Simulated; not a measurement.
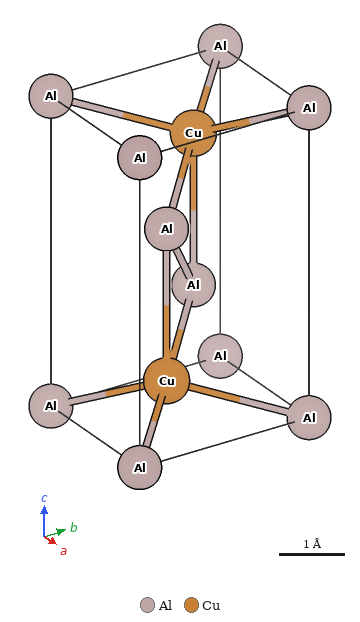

*The input geometry (ball-and-stick view of the cell of the calculation, seen slightly off an axis). An atom can appear more than once, as a periodic image.*

## Run report: Al$_{3}$Cu$_{2}$, single-point calculation

- system: Al$_{3}$Cu$_{2}$ (P-3m1, 5 atoms in the cell)
- method: DFT r2SCAN, scalar-relativistic, plane waves, PAW, no spin polarisation

The structure derives from a Materials Project entry.

**Input**
```yaml
crystal:
  lattice:
    - [4.0919516368, 0.0, 0.0]
    - [-2.0459758184, 3.5437340685, 0.0]
    - [0.0, 0.0, 4.9927787]
  atoms:
    - { symbol: Al, position: [0.0, 0.0, 0.0] }
    - { symbol: Al, position: [0.33333333, 0.66666667, 0.34992535] }
    - { symbol: Al, position: [0.66666667, 0.33333333, 0.65007465] }
    - { symbol: Cu, position: [0.33333333, 0.66666667, 0.83951213] }
    - { symbol: Cu, position: [0.66666667, 0.33333333, 0.16048787] }
basis:
  ecutwfc: 500
kpoints:
  mp_grid: { grid: [6, 6, 4] }
hamiltonian:
  xc: r2scan
scf:
  occupations: { method: gaussian, width: 0.1 }
output:
  forces: true
  stress: true
  eigenvalues: true
```

Hardware: 2 threads of Arm Neoverse V2, 24 GiB of memory available, shared host.

Command:
```bash
dft run input.yaml --threads 2 --pin off --max-ram 5120MiB --backend cpu --events-out ev --progress --plain --runs-dir out
```

**What the program printed**
```
Engine: dft, aarch64-unknown-linux-gnu
Pseudopotentials: kind: paw
Pseudopotential: Al, paw, valence charge 3, recommended cutoff 500 eV (meta_gga), Al.paw
Pseudopotential: Cu, paw, valence charge 19, recommended cutoff 500 eV (meta_gga), Cu.paw
Functional definition: r2SCAN
  parameter k0 = 0.174
  parameter k1 = 0.065
  parameter a1 = 4.9479
  exchange = r2scan_x(k0 = k0, k1 = k1, a1 = a1)
  correlation = r2scan_c
Crystal: 5 atoms, lattice volume = 72.399 Å³
Basis set: ecut = 500 eV, 1861 PW (Γ), exchange–correlation on 120×120×160 points (64 copies of the dense FFT grid, shifted against one another)
Bands: 29, of which v1, the nominal top of the filled ones, is band 24 counted from 1 (23 counted from 0)
Symmetry: 12 space group operations
Space group: P-3m1 (ITA 164), of the structure as read, at distance tolerance 4.2e-5 Å
k-points: 24 of 144
Non-local potential: Al, projectors of the file, l = 0: 2, l = 1: 2, l = 2: 1
Non-local potential: Cu, projectors of the file, l = 0: 3, l = 1: 2, l = 2: 3, l = 3: 1
PAW form: soft (Blöchl's): semilocal exchange-correlation on the pseudo side does not see the compensation charge
PAW frozen core: Al, regenerated for the run's functional (the file was generated under x = pbe(κ = 0.804, μ = 0.2195149727645171), c = pbe(β = 0.06672455060314922))
PAW frozen core: Cu, regenerated for the run's functional (the file was generated under x = pbe(κ = 0.804, μ = 0.2195149727645171), c = pbe(β = 0.06672455060314922))
PAW one-centre angular grid: Al, 302 points (default); XC on 160 Gauss nodes
PAW one-centre angular grid: Cu, 590 points (default); XC on 160 Gauss nodes
Initial density: superposition of atomic densities (neutral atoms: chi_scale 0, normalization atom), corrected by the library's trained network
Initial wavefunctions: pseudopotential atomic-orbital guess
Functional: x = r2scan, c = r2scan; τ floored in thin density (d = 2e-4 eV/Å³)
SCF iter   1: F=—  HF=-14884.662378 eV  |F-HF|=—  |Δ(HF+E_count)|=         —  Δρ=2.40e-2  dr2=2.80e-1  dr2_τ=1.84e-2  ethr=1.77e-3  ⟨swp⟩=6.1  Hψ=3116  notcnv=0
preconditioner: auto → Kerker (q_TF=auto, 2.539 Å⁻¹)  [metal: Δε(μ)=0.030 eV  Ē_g=8.236 eV  σ=0.100 eV  W_gap=0.17  n_scr=22 (ndim 8)  ℏωp=24.3 eV  f_vac=0.001  D(μ)=1.95/eV (n_scr^D=20)]
SCF iter   2: F=—  HF=-14884.696874 eV  |F-HF|=—  |Δ(HF+E_count)|=   3.45e-2  Δρ=1.63e-2  dr2=9.76e-2  dr2_τ=1.61e-3  ethr=5.96e-4  ⟨swp⟩=2.2  Hψ=1321  notcnv=0  defer=27
SCF iter   3: F=—  HF=-14884.661487 eV  |F-HF|=—  |Δ(HF+E_count)|=   3.54e-2  Δρ=4.72e-3  dr2=1.74e-2  dr2_τ=5.92e-5  ethr=2.08e-4  ⟨swp⟩=2.1  Hψ=1131  notcnv=0  defer=27
SCF iter   4: F=—  HF=-14884.657184 eV  |F-HF|=—  |Δ(HF+E_count)|=   4.30e-3  Δρ=1.14e-3  dr2=8.25e-4  dr2_τ=1.11e-5  ethr=3.70e-5  ⟨swp⟩=1.0  Hψ=889  notcnv=0  defer=27
SCF iter   5: F=—  HF=-14884.657292 eV  |F-HF|=—  |Δ(HF+E_count)|=   1.08e-4  Δρ=5.49e-4  dr2=2.39e-4  dr2_τ=1.38e-6  ethr=1.76e-6  ⟨swp⟩=2.0  Hψ=944  notcnv=0  defer=27
SCF iter   6: F=—  HF=-14884.657227 eV  |F-HF|=—  |Δ(HF+E_count)|=   6.48e-5  Δρ=2.07e-4  dr2=3.03e-5  dr2_τ=1.34e-7  ethr=5.08e-7  ⟨swp⟩=2.2  Hψ=1037  notcnv=0  defer=27
SCF iter   7: F=—  HF=-14884.657232 eV  |F-HF|=—  |Δ(HF+E_count)|=   4.44e-6  Δρ=7.14e-5  dr2=2.44e-6  dr2_τ=6.63e-9  ethr=6.44e-8  ⟨swp⟩=2.2  Hψ=1003  notcnv=0  defer=27
SCF iter   8: F=-14884.657232 eV  HF=-14884.657232 eV  |F-HF|=1.26e-8  |Δ(HF+E_count)|=   8.06e-8  Δρ=7.24e-6  dr2=5.84e-8  dr2_τ=2.97e-10  ethr=2.13e-10  ⟨swp⟩=7.7  Hψ=3331  notcnv=0
SCF 1 converged in 8 iterations: F = -14884.657232 eV  dr2 = 5.84e-8
  greatest PAW one-centre occupation: 1.000 electrons in one spin orbital (limit 2), on the Cu atom at site 4 (counted from 0), in its partial waves of l = 0
```

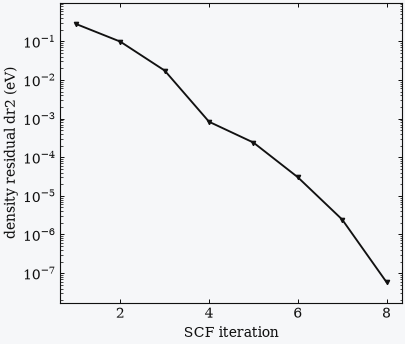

*Convergence of the self-consistent field: density residual dr2 against the SCF iteration.*

The residual falls at every step.

```
SCF converged after 8 iterations
Free energy (F): -14884.657232 eV
Harris-Foulkes:  -14884.657232 eV  (|F-HF|=1.26e-8)
Internal energy: -14884.648165 eV  (E = F + TS)
E sigma→0 (E₀):  -14884.652698 eV
Entropy (-TS):   -0.009067 eV (-1.813 meV/atom)
Fermi energy:    11.302597 eV
--- Per-component energies (eV) ---
  E_band       = -983.361596
  E_kinetic    = 671.261914
  E_local      = -11628.006928  (includes V_loc(G=0)·N_el)
  E_nonlocal   = 806.226488
  E_hartree    = 5232.851403
  E_xc         = -281.027850
  E_vxc        = -348.731491  (∫ρ·V_xc dr)
  E_paw        = -4764.852630  (= ΣΔE_a)
  E_vpaw       = -972.583618  (= ΣTr[D̂ρ^β])
  E_aug_tail   = 0.000286  (compensation charges beyond the density's cutoff)
  E_vtau       = 22.747943  (kinetic-family band-sum trace: ∫τ·v_τ [+ j·A + Jᵃ·Aᵃ] dr)
  E_ewald      = -4920.318308
  E_core_change = -0.782540  (= ΣΔE_core)
  E_smearing   = -0.009067  (= −TS)
  E_closure    = 0.000000  (closes the sum)
  Σ components = -14884.657232   (vs F -14884.657232, Δ=0.00e0)
--- Forces (eV/Å), atoms counted from 1 ---
  atom   1  Al     0.00000000    -0.00000000     0.00000000
  atom   2  Al     0.00000000    -0.00000000    -0.04771756
  atom   3  Al    -0.00000000     0.00000000     0.04771756
  atom   4  Cu     0.00000000    -0.00000000     0.02069508
  atom   5  Cu    -0.00000000     0.00000000    -0.02069508
  max |Σ_I F_I| component: 9.25e-18 eV/Å
--- Stress (GPa, compression-positive) ---
        0.056859       0.000000      -0.000000
        0.000000       0.056859      -0.000000
       -0.000000      -0.000000       1.135062
  P = ⅓ Tr σ = 0.4163 GPa (4.163 kbar)
--- Band table (eV; the first three rows and the last of 24) ---
  k-point 0: bands = ["-106.9270", "-106.9257", "-62.7329", "-62.7276", "-62.7276", "-62.7268", "-62.7208", "-62.7208", "-0.5695", "4.5767", "5.1450", "5.7720", "5.7720", "6.1390", "6.1390", "6.6628", "6.6628", "7.0438", "7.0438", "7.5264", "7.5357", "11.0849", "11.0849", "12.7242", "12.7242", "14.2204", "14.7299", "17.0152", "17.0152"]
  k-point 1: bands = ["-106.9270", "-106.9257", "-62.7329", "-62.7276", "-62.7276", "-62.7269", "-62.7208", "-62.7208", "-0.2013", "2.9728", "5.5929", "5.7264", "5.7264", "6.1072", "6.1072", "6.7460", "6.7460", "6.8635", "7.0386", "7.0386", "10.0696", "11.5032", "11.5032", "12.9125", "12.9125", "14.3129", "14.9121", "14.9560", "14.9560"]
  k-point 2: bands = ["-106.9270", "-106.9257", "-62.7329", "-62.7276", "-62.7276", "-62.7269", "-62.7208", "-62.7208", "0.5284", "1.5977", "5.6872", "5.6872", "5.7144", "6.0730", "6.0730", "6.7845", "6.8610", "6.8610", "6.9975", "6.9975", "12.5464", "12.5464", "12.6628", "12.6628", "13.1350", "13.8796", "13.8796", "13.9049", "14.9062"]
  k-point 23: bands = ["-106.9264", "-106.9264", "-62.7321", "-62.7321", "-62.7286", "-62.7221", "-62.7221", "-62.7199", "4.1986", "4.2931", "4.2931", "4.7107", "4.7107", "5.5906", "6.3780", "6.3780", "6.3817", "6.7565", "7.0337", "7.0337", "7.3350", "7.3748", "7.3748", "8.7969", "16.3424", "16.7079", "16.7079", "17.6405", "17.6405"]
```

**Results in brief**

```json
{"quantity": "outcome", "value": "converged"}
{"quantity": "space group (tolerance 0.01 Å)", "value": "P-3m1 (164)"}
{"quantity": "electrons treated", "value": "47"}
{"quantity": "free energy", "value": "−14884.6572 eV"}
{"quantity": "Fermi energy", "value": "11.303 eV"}
{"quantity": "gap on the k-point mesh", "value": "none (metallic)"}
{"quantity": "pressure", "value": "0.42 GPa"}
{"quantity": "largest force (length of the vector)", "value": "0.048 eV/Å"}
{"quantity": "wall time", "value": "3.7 s (CPU time 7.1 s)"}
{"quantity": "peak memory", "value": "0.51 GiB"}
```
